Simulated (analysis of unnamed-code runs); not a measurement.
# Formation energy of Se_Cl in Li₂ZnCl₄

Se on a Cl site (Se_Cl) in Li₂ZnCl₄ (Fd3̄m), in a supercell of 56 atoms, by PBEsol in Quantum ESPRESSO. Formation energies are given with chemical potentials of the pure elements. For Cl that is the Cl-rich limit. Other conditions shift all charge states alike, by an amount that depends on the compounds of Se too. The solid line is the lowest formation energy, dotted lines continue each charge state, and the slope is the charge.

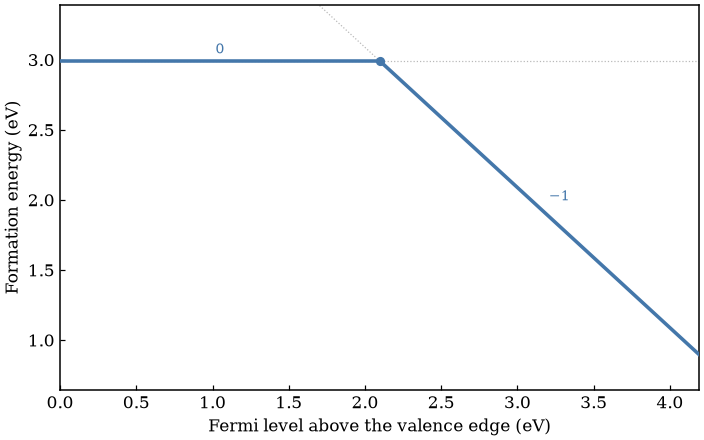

From the valence edge to the conduction edge the lowest charge state goes 0 → −1. The transition level is ε(0/−1) = 2.10 eV, counted from the valence edge.

Charge states from 0 to −1 were run. Charged states carry corrections for the periodic images and the potential's zero, of up to 0.23 eV. PBEsol gives a gap of 4.19 eV, probably less than the measured one, and it can misplace deep levels by an eV or more. The chemical potential of Se is that of the pure element; where a compound with the host's elements holds it more firmly, the true limit is lower, which raises all these energies alike and leaves the levels alone. Whether Li₂ZnCl₄ takes this structure at room conditions isn't tested here.

Values given without a source come from calculations.

Measured cost of this study's runs, whether or not they are used above, on shared hosts:

| program | run | level | formula | atoms | charge | k-mesh | cutoff | hardware | wall time |
| --- | --- | --- | --- | --- | --- | --- | --- | --- | --- |
| unnamed code | cell relaxation | PBEsol | Se | 3 | 0 | 6×6×5 | 420 eV | 2 threads of Arm Neoverse V1 | 20 s |
| unnamed code | relaxation of atoms | PBEsol | Li16Zn8SeCl31 | 56 | -1 | 1×1×1 | 420 eV | 2 threads of Arm Neoverse V1 | 2.4 min |
| unnamed code | relaxation of atoms | PBEsol, spin-polarised | Li16Zn8SeCl31 | 56 | 0 | 1×1×1 | 420 eV | 2 threads of Arm Neoverse V1 | 8.6 min |
